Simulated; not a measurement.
# The band structure of Cu₂O

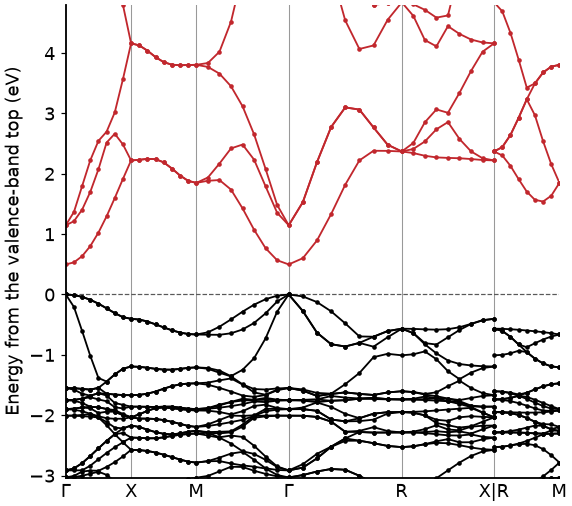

Cuprite (Cu₂O), cubic, space group Pn3̄m (No. 224), a = 4.260 Å. The plot shows bands taken from a PBEsol calculation by the program (a plane-wave cutoff of 420 eV and 11 × 11 × 11 k-points). Dots are the computed points. Zero is the top of the valence band.

Both band edges lie at Γ on this path. The smallest gap on the path, 0.50 eV, is a vertical one to within 0.01 eV. Gaps from PBEsol tend to fall short of measured ones, often by a third or more.

Run times and hardware (PBEsol, Cu2O, 6 atoms, k-mesh 11×11×11, cutoff 420 eV), all on 4 threads of Arm Neoverse V2, shared host:

| run | dense mesh | wall time |
| --- | --- | --- |
| SCF | – | 3.4 s |
| SCF, dense-mesh levels and bands, from a saved state | 10×10×10 | 5 s |
